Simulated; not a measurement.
# Electron–phonon coupling in Cs

Cs (space group Im3̄m, No. 229), with a = 6.159 Å. Computed with PBE: phonons by linear response on 3 × 3 × 3 wavevectors and couplings interpolated to a 12 × 12 × 12 mesh, at the computed lattice constants.

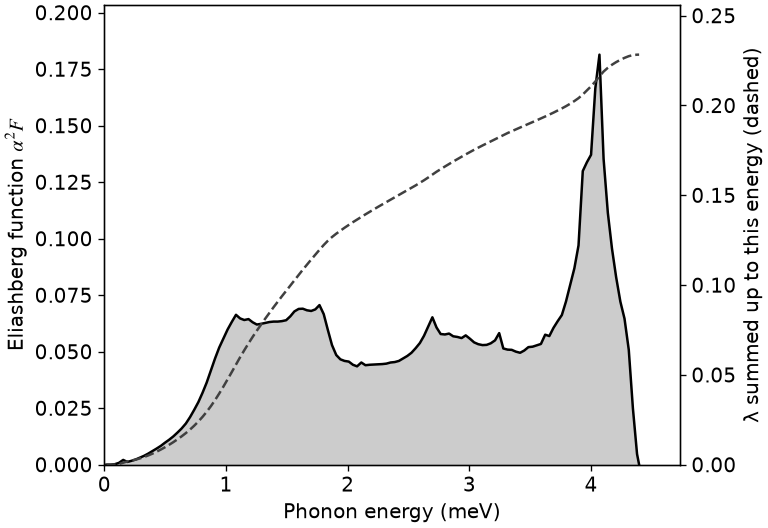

α²F counts the phonons at each energy, weighted by how strongly they scatter electrons at the Fermi level; λ is twice the integral of α²F(ω)/ω. The dashed line ends at λ = 0.23. Half of it comes from phonons under 1.7 meV, although α²F peaks at 4.1 meV: each phonon counts with one over its energy. The logarithmic mean of the phonon energies, weighted by the coupling, is 1.6 meV. Halving the mesh of the coupling within this run changes λ by 2 %, so it is settled no better than that.

Run time: 3 min on 4 threads of Arm Neoverse V1, shared host (DFPT phonons and electron-phonon coupling, PBE, Cs, 1 atom, k-mesh 9×9×9, cutoff 420 eV, q-mesh 3×3×3, dense mesh 12×12×12).
